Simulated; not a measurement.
**C3H9GaO: single points with varied inputs**

How do the results and run time of C3H9GaO respond when the settings are drawn wide?

Method: the settings change from run to run; program: unnamed code, Gaussian basis.

## Step 1: The geometry

The geometry comes from an earlier relaxation with PBE0-D4 in a triple-zeta def2 set; it is a stationary point, not always the lowest conformer.

SMILES `CC(C)[O][GaH2]`, 14 atoms, charge 0, spin multiplicity 1.

Atoms are counted from 1 here; the program's logs count them from 0.

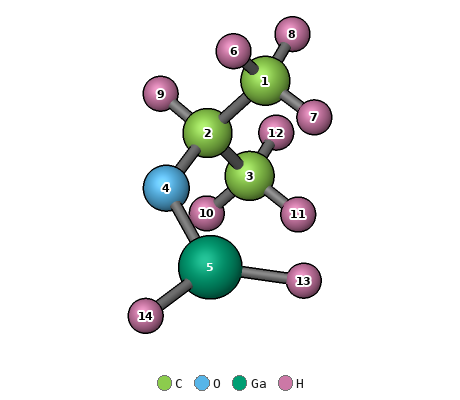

The geometry (carbon green, oxygen blue, gallium teal, hydrogen pink); atoms are numbered from 1 in the order of the file.

## Step 2: B97/cc-pVTZ-DK

This run has atoms shaken by 0.15 Å.

Contents of in.yaml:

```yaml
crystal:
  periodic: [false, false, false]
  atoms:
    - {symbol: C, position_ang: [-1.139569, 0.876018, 1.051668]}
    - {symbol: C, position_ang: [0.328445, -0.288423, 0.757302]}
    - {symbol: C, position_ang: [-0.372908, -1.791528, 0.260747]}
    - {symbol: O, position_ang: [1.658129, 0.428771, 0.151350]}
    - {symbol: Ga, position_ang: [1.239165, 0.950661, -1.316803]}
    - {symbol: H, position_ang: [-0.679734, 1.769961, 1.478687]}
    - {symbol: H, position_ang: [-1.065006, 0.838028, -0.259831]}
    - {symbol: H, position_ang: [-1.541692, 0.763935, 1.419494]}
    - {symbol: H, position_ang: [0.700301, -0.240730, 1.826265]}
    - {symbol: H, position_ang: [0.534151, -2.267850, 0.193808]}
    - {symbol: H, position_ang: [-0.832470, -1.184448, -0.892842]}
    - {symbol: H, position_ang: [-1.191641, -1.619273, 0.586953]}
    - {symbol: H, position_ang: [0.043516, 1.074213, -2.378210]}
    - {symbol: H, position_ang: [2.692588, 1.358147, -1.942539]}
basis:
  gaussian: {orbitals: cc-pVTZ-DK}
hamiltonian: {xc: {name: B97}}
```

The run is started by

```sh
$ dft run in.yaml --threads 4 --pin off --events-out ev --progress --plain --max-ram 11315MiB
```

Log:

```text
Functional definition: B97
  name "B97"
  cite "Becke, J. Chem. Phys. 107, 8554 (1997) doi:10.1063/1.475007"
  parameter cx = 0.1943
  parameter cx0 = 0.8094
  parameter cx1 = 0.5073
  parameter cx2 = 0.7481
  parameter css0 = 0.1737
  parameter css1 = 2.3487
  parameter css2 = -2.4868
  parameter cos0 = 0.9454
  parameter cos1 = 0.7471
  parameter cos2 = -4.5961
  exchange = spin_sum(e_x_unif_s*poly(b97_u_x, cx0, cx1, cx2)) + cx*exact_x
  correlation = spin_sum(e_c_pw_same_spin*poly(b97_u_same, css0, css1, css2))
      + integral(e_c_pw_opposite_spin*poly(b97_u_opposite, cos0, cos1, cos2))
1606 factors; their error is unknown
mean field evaluation 1: about -58156.8943 eV, gradient 9.7e1 eV
mean field evaluation 2: about -58124.1726 eV, gradient 1.5e2 eV
mean field evaluation 4: about -58175.0711 eV, gradient 2.0e1 eV
mean field evaluation 8: about -58175.8959 eV, gradient 3.6e-1 eV
mean field evaluation 16: about -58176.0473 eV, gradient 1.7e-3 eV
mean field -58176.04732504 eV, -2137.9303060540 hartree, gradient 2.1e-5 eV, S^2 0.000000; 0 other end points of the search recorded, 0 dependent functions left out
reference -58176.04735636 eV, -2137.9303072050 hartree; 33, 33 occupied and 256, 256 virtual orbitals, 1606 factors
Total energy: -58176.04735636 eV, -2137.9303072050 hartree
Relativity: scalar
```

Run time: 20 s. Hardware: 4 threads of Intel Xeon at 2.50GHz, shared host; peak memory 0.77 GiB.

## Step 3: RPA/x2c-TZVPPall

Options: atoms shaken by 0.03 Å, correlated electrons set to all, the search for lower states set to off.

Contents of in.yaml:

```yaml
crystal:
  periodic: [false, false, false]
  atoms:
    - {symbol: C, position_ang: [-0.946688, 0.817169, 0.877569]}
    - {symbol: C, position_ang: [0.188820, -0.166292, 0.783445]}
    - {symbol: C, position_ang: [-0.369685, -1.453141, 0.129358]}
    - {symbol: O, position_ang: [1.283133, 0.283380, 0.016285]}
    - {symbol: Ga, position_ang: [1.356510, 0.914219, -1.623302]}
    - {symbol: H, position_ang: [-0.470826, 1.780660, 1.319206]}
    - {symbol: H, position_ang: [-1.318097, 1.073513, -0.181281]}
    - {symbol: H, position_ang: [-1.724216, 0.493188, 1.527796]}
    - {symbol: H, position_ang: [0.530099, -0.427824, 1.741131]}
    - {symbol: H, position_ang: [0.542914, -2.174689, 0.034924]}
    - {symbol: H, position_ang: [-0.724602, -1.340523, -0.851584]}
    - {symbol: H, position_ang: [-1.095960, -1.937411, 0.696403]}
    - {symbol: H, position_ang: [0.042229, 0.784981, -2.496139]}
    - {symbol: H, position_ang: [2.750626, 1.465104, -2.028051]}
basis:
  gaussian: {orbitals: x2c-TZVPPall}
hamiltonian: {xc: {name: HF}}
correlation: {method: rpa, electrons: all}
scf: {lower_state_search: off}
```

Same command.

Log:

```text
Functional definition: HF
  name "HF"
  cite "Fock, Z. Phys. 61, 126 (1930) doi:10.1007/BF01340294"
  parent pbe
  exchange = exact_x
  correlation = 0
these checks for a lower state are left out or cut short: stability, starts, cluster_reference, orbital_swaps, neighbouring_geometries, increment
1771 factors; integrals over basis functions are off by at most 1.0e-3 eV
mean field evaluation 1: about -58120.1685 eV, gradient 4.5e1 eV
mean field evaluation 2: about -58120.3984 eV, gradient 4.5e1 eV
mean field evaluation 4: about -58125.2795 eV, gradient 5.9e0 eV
mean field evaluation 8: about -58125.3749 eV, gradient 4.0e-1 eV
mean field -58125.37518729 eV, -2136.0681393385 hartree, gradient 1.3e-6 eV, S^2 0.000000; 0 other end points of the search recorded, 0 dependent functions left out
reference -58125.37518729 eV, -2136.0681393385 hartree; 33, 33 occupied and 265, 265 virtual orbitals, 1771 factors
Total energy: -58165.50231601 eV, -2137.5427841198 hartree
Relativity: scalar
Checks for a lower state left out: stability, starts, cluster_reference, orbital_swaps, neighbouring_geometries, increment
```

Wall time 19 s (4 threads of Intel Xeon at 2.50GHz, shared host); peak memory 0.97 GiB.

## Step 4: wPBEh/6-31G

Contents of in.yaml:

```yaml
crystal:
  periodic: [false, false, false]
  atoms:
    - {symbol: C, position_ang: [-0.929385, 0.829988, 0.873815]}
    - {symbol: C, position_ang: [0.179583, -0.200380, 0.755927]}
    - {symbol: C, position_ang: [-0.307751, -1.486696, 0.113077]}
    - {symbol: O, position_ang: [1.298732, 0.323638, 0.073969]}
    - {symbol: Ga, position_ang: [1.344723, 0.892610, -1.616814]}
    - {symbol: H, position_ang: [-0.548607, 1.746279, 1.329749]}
    - {symbol: H, position_ang: [-1.335459, 1.073878, -0.113314]}
    - {symbol: H, position_ang: [-1.750762, 0.455379, 1.489950]}
    - {symbol: H, position_ang: [0.534506, -0.437453, 1.768129]}
    - {symbol: H, position_ang: [0.511343, -2.204384, 0.032747]}
    - {symbol: H, position_ang: [-0.700269, -1.291217, -0.890188]}
    - {symbol: H, position_ang: [-1.107613, -1.942791, 0.701983]}
    - {symbol: H, position_ang: [0.052656, 0.837866, -2.497032]}
    - {symbol: H, position_ang: [2.758292, 1.403294, -2.021998]}
basis:
  gaussian: {orbitals: 6-31G}
hamiltonian: {xc: {name: wPBEh}}
output: {forces: true}
```

The command is unchanged.

Log, shortened:

```text
Functional definition: wPBEh
  name "wPBEh"
  cite "Heyd, Scuseria & Ernzerhof, J. Chem. Phys. 118, 8207 (2003) doi:10.1063/1.1564060"
  cite "Krukau, Vydrov, Izmaylov & Scuseria, J. Chem. Phys. 125, 224106 (2006) doi:10.1063/1.2404663"
  cite "Heyd & Scuseria, J. Chem. Phys. 120, 7274 (2004) doi:10.1063/1.1668634"
  cite "Ernzerhof & Perdew, J. Chem. Phys. 109, 3313 (1998) doi:10.1063/1.476928"
  cite "Perdew, Burke & Ernzerhof, Phys. Rev. Lett. 77, 3865 (1996) doi:10.1103/PhysRevLett.77.3865"
  parent pbe
[...]
998 factors; integrals over basis functions are off by at most 6.1e-4 eV
134 factors; integrals over basis functions are off by at most 3.5e-7 eV
[...]
mean field -57659.81963664 eV, -2118.9592884170 hartree, gradient 2.2e-5 eV, S^2 0.000000; 0 other end points of the search recorded, 0 dependent functions left out
[...]
Atom 4 at     1.344723     0.892610    -1.616814 Å, force     0.202580     0.035537     0.057458 eV/Å
Atom 5 at    -0.548607     1.746279     1.329749 Å, force     0.031021     0.076584     0.036716 eV/Å
Atom 6 at    -1.335459     1.073878    -0.113314 Å, force    -0.035305     0.028404    -0.094490 eV/Å
Atom 7 at    -1.750762     0.455379     1.489950 Å, force    -0.066360    -0.021331     0.046128 eV/Å
Atom 8 at     0.534506    -0.437453     1.768129 Å, force     0.013800    -0.006220     0.029419 eV/Å
Atom 9 at     0.511343    -2.204384     0.032747 Å, force     0.067589    -0.059426    -0.007963 eV/Å
Atom 10 at    -0.700269    -1.291217    -0.890188 Å, force    -0.032412     0.016166    -0.098644 eV/Å
Atom 11 at    -1.107613    -1.942791     0.701983 Å, force    -0.060957    -0.040522     0.040066 eV/Å
Atom 12 at     0.052656     0.837866    -2.497032 Å, force    -0.016659     0.000018    -0.014472 eV/Å
Atom 13 at     2.758292     1.403294    -2.021998 Å, force    -0.039502    -0.001496    -0.027455 eV/Å
Dipole moment:    -0.300802    -0.047662    -0.099903 e Å
```

Run time: 5 s. Hardware: 4 threads of Intel Xeon at 2.50GHz, shared host.

Largest force 1.070 eV/Å, dipole 1.54 D.

## Step 5: revPBE/6-31G

Set apart from the defaults: a grid of angular degree 47.

in.yaml: that of step 4 with these lines changed.

```diff
@@ -18,4 +18,3 @@
 basis:
-  gaussian: {orbitals: 6-31G}
-hamiltonian: {xc: {name: wPBEh}}
-output: {forces: true}
+  gaussian: {orbitals: 6-31G, final_grid: {core_spheres: 20, valence_spheres: 16, degree: 47}}
+hamiltonian: {xc: {name: revPBE}}
```

Same command.

Log:

```text
Functional definition: revPBE
  name "revPBE"
  cite "Zhang & Yang, Phys. Rev. Lett. 80, 890 (1998) doi:10.1103/PhysRevLett.80.890"
  cite "Perdew, Burke & Ernzerhof, Phys. Rev. Lett. 77, 3865 (1996) doi:10.1103/PhysRevLett.77.3865"
  parameter kappa = 1.245
  parameter beta = 0.06672455060314922
  exchange = pbe_x(kappa = kappa, mu = beta*pi^2/3)
  correlation = pbe_c(beta = beta)
998 factors; integrals over basis functions are off by at most 6.1e-4 eV
mean field evaluation 1: about -57655.3828 eV, gradient 7.3e1 eV
mean field evaluation 2: about -57571.2676 eV, gradient 1.8e2 eV
mean field evaluation 4: about -57666.7127 eV, gradient 9.4e0 eV
mean field evaluation 8: about -57666.9341 eV, gradient 4.1e-1 eV
mean field evaluation 16: about -57666.9128 eV, gradient 1.0e-4 eV
mean field -57666.91278112 eV, -2119.2199566688 hartree, gradient 2.5e-5 eV, S^2 0.000000; 0 other end points of the search recorded, 0 dependent functions left out
reference -57666.91284396 eV, -2119.2199589781 hartree; 33, 33 occupied and 50, 50 virtual orbitals, 998 factors
Total energy: -57666.91284396 eV, -2119.2199589781 hartree
```

It took 3.1 s on 4 threads of Intel Xeon at 2.50GHz, shared host.

## Step 6: CAM-B3LYP/aug-pcseg-2

Set apart from the defaults: coordinates scaled by 0.92, density fitting with def2-universal-jkfit, the search for lower states set to off.

Contents of in.yaml:

```yaml
crystal:
  periodic: [false, false, false]
  atoms:
    - {symbol: C, position_ang: [-0.855034, 0.763589, 0.803910]}
    - {symbol: C, position_ang: [0.165217, -0.184350, 0.695453]}
    - {symbol: C, position_ang: [-0.283131, -1.367760, 0.104031]}
    - {symbol: O, position_ang: [1.194834, 0.297747, 0.068052]}
    - {symbol: Ga, position_ang: [1.237145, 0.821201, -1.487469]}
    - {symbol: H, position_ang: [-0.504719, 1.606576, 1.223369]}
    - {symbol: H, position_ang: [-1.228622, 0.987968, -0.104249]}
    - {symbol: H, position_ang: [-1.610701, 0.418949, 1.370754]}
    - {symbol: H, position_ang: [0.491746, -0.402457, 1.626678]}
    - {symbol: H, position_ang: [0.470436, -2.028034, 0.030128]}
    - {symbol: H, position_ang: [-0.644247, -1.187920, -0.818973]}
    - {symbol: H, position_ang: [-1.019004, -1.787368, 0.645824]}
    - {symbol: H, position_ang: [0.048444, 0.770836, -2.297270]}
    - {symbol: H, position_ang: [2.537629, 1.291030, -1.860238]}
basis:
  gaussian: {orbitals: aug-pcseg-2, fitting: {mean_field: def2-universal-jkfit}}
hamiltonian: {xc: {name: CAM-B3LYP}}
scf: {lower_state_search: off}
```

Launched as before.

Log, shortened:

```text
Functional definition: CAM-B3LYP
  name "CAM-B3LYP"
  cite "Yanai, Tew & Handy, Chem. Phys. Lett. 393, 51 (2004) doi:10.1016/j.cplett.2004.06.011"
  cite "Iikura, Tsuneda, Yanai & Hirao, J. Chem. Phys. 115, 3540 (2001) doi:10.1063/1.1383587"
  cite "Becke, Phys. Rev. A 38, 3098 (1988) doi:10.1103/PhysRevA.38.3098"
  cite "Lee, Yang & Parr, Phys. Rev. B 37, 785 (1988) doi:10.1103/PhysRevB.37.785"
  cite "Vosko, Wilk & Nusair, Can. J. Phys. 58, 1200 (1980) doi:10.1139/p80-159"
[...]
  # Exact exchange under (alpha + beta erf(omega r))/r, Becke's under what is left of 1/r.
[...]
730 factors; integrals over basis functions are off by at most 1.1e0 eV
730 factors; integrals over basis functions are off by at most 1.5e-2 eV
[...]
mean field -57684.80996686 eV, -2119.8776661135 hartree, gradient 5.7e-6 eV, S^2 0.000000; 0 other end points of the search recorded, 0 dependent functions left out
reference -57684.81012990 eV, -2119.8776721051 hartree; 33, 33 occupied and 417, 417 virtual orbitals, 730 factors
Total energy: -57684.81012990 eV, -2119.8776721051 hartree
Checks for a lower state left out: stability, starts, cluster_reference, orbital_swaps, neighbouring_geometries, increment
```

Run time: 19 s. Hardware: 4 threads of Intel Xeon at 2.50GHz, shared host; peak memory 1.4 GiB.

[end of part 1 of 2]
